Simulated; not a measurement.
**Run report: CCl$_{2}$F (charge −1), geometry relaxation**

- system: CCl$_{2}$F, charge −1
- method: RKS PBE0-D4/def2-TZVPD

Figures and captions count atoms from 1; the log counts them from 0 in places.

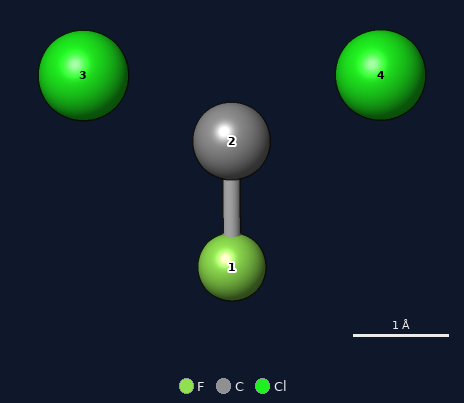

The structure as given in the input (ball-and-stick view, seen at a tilt; atoms are numbered from 1 in the order of the input). Bond lengths as drawn: C–F 1.37 Å.

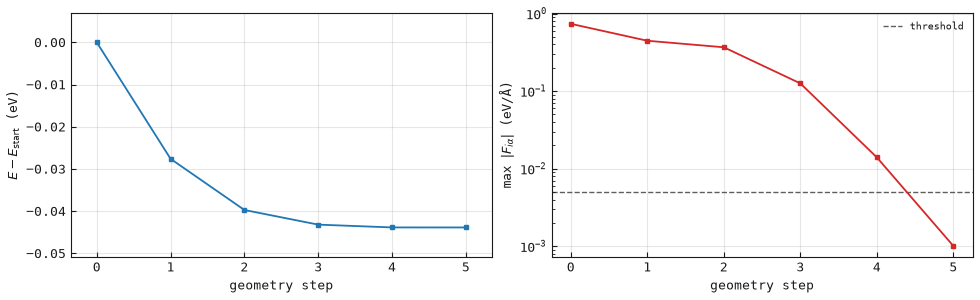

Progress of the relaxation, step by step (the first geometry is step 0 here and step 1 in the log).

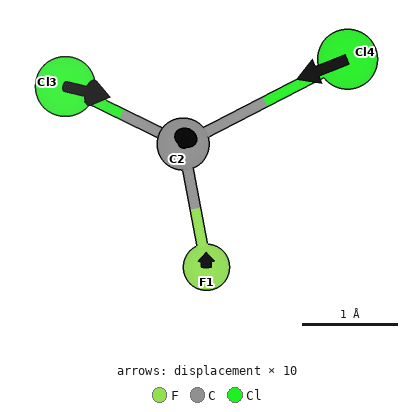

The starting structure with the displacements as black arrows, magnified 10 times (ball-and-stick view, seen at a tilt). The two geometries are laid on each other by the best rigid fit. The atom that moves furthest after the best rigid fit is Cl4 (0.059 Å). Largest moves by element: Cl 0.059 Å, C 0.032 Å, F 0.017 Å. Distances before and after: C2–Cl3 2.021 → 1.945 Å, F1–C2 1.373 → 1.366 Å. After 5 geometry steps the energy has fallen by 0.044 eV. The largest force component goes from 0.74 to 0.001 eV/Å. (Atoms are counted from 1 in the order of the input.)

The input that produced these results follows, with the program's output.

**Input**
```yaml
crystal:
  periodic: [false, false, false]
  atoms:
    - {symbol: F, position_ang: [1.328449, -0.543630, -0.301011]}
    - {symbol: C, position_ang: [0.415823, 0.056089, 0.531541]}
    - {symbol: Cl, position_ang: [-1.144921, -1.217399, 0.371695]}
    - {symbol: Cl, position_ang: [-0.204615, 1.595023, -0.623302]}
basis:
  gaussian: {orbitals: def2-TZVPD}
total_charge: -1
hamiltonian: {xc: pbe0, dispersion: d4}
relax: {f_tol: 0.005, max_steps: 200}
```

Launched with:
```bash
dft run in.yaml --threads 2 --pin off --events-out ev --progress --plain --max-ram 4352MiB
```

**The program's output**
```
Functional definition: PBE0
  name "PBE0"
  cite "Adamo & Barone, J. Chem. Phys. 110, 6158 (1999) doi:10.1063/1.478522"
  cite "Perdew, Burke & Ernzerhof, Phys. Rev. Lett. 77, 3865 (1996) doi:10.1103/PhysRevLett.77.3865"
  parent pbe
  parameter a = 0.25
  parameter kappa = 0.804
  parameter beta = 0.06672455060314922
  exchange = (1 - a)*pbe_x(kappa = kappa, mu = beta*pi^2/3) + a*exact_x
  correlation = pbe_c(beta = beta)
987 factors; their error is unknown
mean field evaluation 1: about -28787.6866 eV, gradient 2.8e1 eV
mean field evaluation 2: about -28784.4437 eV, gradient 4.9e1 eV
mean field evaluation 4: about -28789.3777 eV, gradient 3.4e0 eV
mean field evaluation 8: about -28789.4046 eV, gradient 3.0e-2 eV
mean field evaluation 16: about -28789.4697 eV, gradient 2.0e-5 eV
mean field -28789.46971716 eV, -1057.9934979023 hartree, gradient 2.0e-5 eV, S^2 0.000000; 0 other end points of the search recorded, 0 dependent functions left out
the calculation of the forces begins
reference -28789.46975607 eV, -1057.9934993320 hartree; 25, 25 occupied and 144, 144 virtual orbitals, 987 factors
relax step   1: F+E_penalty+E_count = -28789.55698243 eV  Δ(F+E_penalty+E_count) = +0.000e0 eV  max|allowed force component| = 7.372e-1 eV/Å  Δτ_max = 0.0000 Å  (28 SCF iters, accepted)
these checks for a lower state are left out or cut short: starts, cluster_reference, orbital_swaps, neighbouring_geometries, increment
987 factors; their error is unknown
mean field -28789.49683229 eV, -1057.9944943648 hartree, gradient 1.3e-5 eV, S^2 0.000000; 0 other end points of the search recorded, 0 dependent functions left out
the calculation of the forces begins
reference -28789.49687072 eV, -1057.9944957769 hartree; 25, 25 occupied and 144, 144 virtual orbitals, 987 factors
relax step   2: F+E_penalty+E_count = -28789.58459144 eV  Δ(F+E_penalty+E_count) = -2.761e-2 eV  max|allowed force component| = 4.460e-1 eV/Å  Δτ_max = 0.0258 Å  (33 SCF iters, accepted)
these checks for a lower state are left out or cut short: starts, cluster_reference, orbital_swaps, neighbouring_geometries, increment
987 factors; their error is unknown
mean field -28789.50861759 eV, -1057.9949274666 hartree, gradient 1.5e-5 eV, S^2 0.000000; 0 other end points of the search recorded, 0 dependent functions left out
the calculation of the forces begins
reference -28789.50865522 eV, -1057.9949288496 hartree; 25, 25 occupied and 144, 144 virtual orbitals, 987 factors
relax step   3: F+E_penalty+E_count = -28789.59671431 eV  Δ(F+E_penalty+E_count) = -1.212e-2 eV  max|allowed force component| = 3.674e-1 eV/Å  Δτ_max = 0.0374 Å  (31 SCF iters, accepted)
these checks for a lower state are left out or cut short: starts, cluster_reference, orbital_swaps, neighbouring_geometries, increment
987 factors; their error is unknown
mean field evaluation 32: about -28789.4392 eV, gradient 1.7e0 eV
mean field -28789.51185839 eV, -1057.9950465637 hartree, gradient 1.2e-5 eV, S^2 0.000000; 0 other end points of the search recorded, 0 dependent functions left out
the calculation of the forces begins
reference -28789.51189610 eV, -1057.9950479496 hartree; 25, 25 occupied and 144, 144 virtual orbitals, 987 factors
relax step   4: F+E_penalty+E_count = -28789.60018170 eV  Δ(F+E_penalty+E_count) = -3.467e-3 eV  max|allowed force component| = 1.257e-1 eV/Å  Δτ_max = 0.0153 Å  (33 SCF iters, accepted)
these checks for a lower state are left out or cut short: starts, cluster_reference, orbital_swaps, neighbouring_geometries, increment
987 factors; their error is unknown
mean field -28789.51252122 eV, -1057.9950709225 hartree, gradient 1.1e-5 eV, S^2 0.000000; 0 other end points of the search recorded, 0 dependent functions left out
the calculation of the forces begins
reference -28789.51255895 eV, -1057.9950723090 hartree; 25, 25 occupied and 144, 144 virtual orbitals, 987 factors
relax step   5: F+E_penalty+E_count = -28789.60084300 eV  Δ(F+E_penalty+E_count) = -6.613e-4 eV  max|allowed force component| = 1.397e-2 eV/Å  Δτ_max = 0.0046 Å  (33 SCF iters, accepted)
these checks for a lower state are left out or cut short: starts, cluster_reference, orbital_swaps, neighbouring_geometries, increment
987 factors; their error is unknown
mean field -28789.51253455 eV, -1057.9950714123 hartree, gradient 1.1e-5 eV, S^2 0.000000; 0 other end points of the search recorded, 0 dependent functions left out
the calculation of the forces begins
reference -28789.51257229 eV, -1057.9950727990 hartree; 25, 25 occupied and 144, 144 virtual orbitals, 987 factors
relax step   6: F+E_penalty+E_count = -28789.60085228 eV  Δ(F+E_penalty+E_count) = -9.283e-6 eV  max|allowed force component| = 1.007e-3 eV/Å  Δτ_max = 0.0006 Å  (35 SCF iters, accepted)
987 factors; their error is unknown
mean field evaluation 64: about -28789.4448 eV, gradient 7.0e-1 eV
mean field -28789.51253455 eV, -1057.9950714123 hartree, gradient 1.1e-5 eV, S^2 0.000000; 1 other end points of the search recorded, 0 dependent functions left out
the calculation of the forces begins
reference -28789.51257229 eV, -1057.9950727990 hartree; 25, 25 occupied and 144, 144 virtual orbitals, 987 factors
Total energy: -28789.60089002 eV, -1057.9983184158 hartree
Atom 0 at     1.313135    -0.537341    -0.298246 Å, force    -0.001007     0.000195    -0.000396 eV/Å
Atom 1 at     0.389938     0.058515     0.513168 Å, force    -0.000620     0.000333     0.000582 eV/Å
Atom 2 at    -1.108309    -1.173252     0.362316 Å, force     0.000650    -0.000833     0.000122 eV/Å
Atom 3 at    -0.200028     1.542161    -0.598315 Å, force     0.000977     0.000305    -0.000308 eV/Å
Dipole moment:     0.064579    -0.075138    -0.151410 e Å
```

**Trajectory as extended XYZ (Å, eV, eV/Å), 6 frames, from step=1 to step=6**
```
4
Properties=species:S:1:pos:R:3:forces:R:3 step=1 energy=-28789.55698
F     1.3284   -0.5436   -0.3010   -0.5269   0.3304   0.4345
C     0.4158    0.0561    0.5315   -0.0384  -0.2466  -0.7372
Cl   -1.1449   -1.2174    0.3717    0.4061   0.3293   0.0199
Cl   -0.2046    1.5950   -0.6233    0.1592  -0.4131   0.2829
4
Properties=species:S:1:pos:R:3:forces:R:3 step=2 energy=-28789.58459
F     1.3165   -0.5389   -0.2994   -0.1655   0.1245   0.1967
C     0.4127    0.0561    0.5284   -0.1830  -0.0944  -0.4460
Cl   -1.1301   -1.1977    0.3647    0.2435   0.1932   0.0506
Cl   -0.2043    1.5707   -0.6148    0.1050  -0.2233   0.1987
4
Properties=species:S:1:pos:R:3:forces:R:3 step=3 energy=-28789.59671
F     1.3147   -0.5357   -0.2917    0.0821  -0.1063  -0.2255
C     0.3881    0.0546    0.5003   -0.0751   0.1548   0.3674
Cl   -1.1116   -1.1826    0.3692    0.0093   0.0157  -0.0849
Cl   -0.1965    1.5538   -0.5988   -0.0163  -0.0642  -0.0570
4
Properties=species:S:1:pos:R:3:forces:R:3 step=4 energy=-28789.60018
F     1.3099   -0.5357   -0.2967    0.1248  -0.0726  -0.0876
C     0.3948    0.0571    0.5137   -0.1257   0.0659   0.0669
Cl   -1.1092   -1.1736    0.3613   -0.0037  -0.0084   0.0145
Cl   -0.2008    1.5423   -0.5995    0.0046   0.0150   0.0062
4
Properties=species:S:1:pos:R:3:forces:R:3 step=5 energy=-28789.60084
F     1.3129   -0.5372   -0.2980    0.0123  -0.0081  -0.0113
C     0.3905    0.0583    0.5131   -0.0140   0.0083   0.0107
Cl   -1.1084   -1.1730    0.3622   -0.0001  -0.0032   0.0014
Cl   -0.2002    1.5420   -0.5983    0.0018   0.0031  -0.0009
4
Properties=species:S:1:pos:R:3:forces:R:3 step=6 energy=-28789.60085
F     1.3131   -0.5373   -0.2982   -0.0010   0.0002  -0.0004
C     0.3899    0.0585    0.5132   -0.0006   0.0003   0.0006
Cl   -1.1083   -1.1733    0.3623    0.0006  -0.0008   0.0001
Cl   -0.2000    1.5422   -0.5983    0.0010   0.0003  -0.0003
```

**Key numbers**

```csv
quantity,value
outcome,converged
total energy,−28789.6009 eV
mean-field energy,−28789.5126 eV
dispersion energy,−0.0883 eV
SCF solution under orbital rotations,stable
largest force (length of the vector) at the end,0.001 eV/Å
hardware,"2 threads of AMD EPYC, 23 GiB of memory available, shared host"
wall time,20 s (CPU time 37 s)
peak memory,0.4 GiB
```
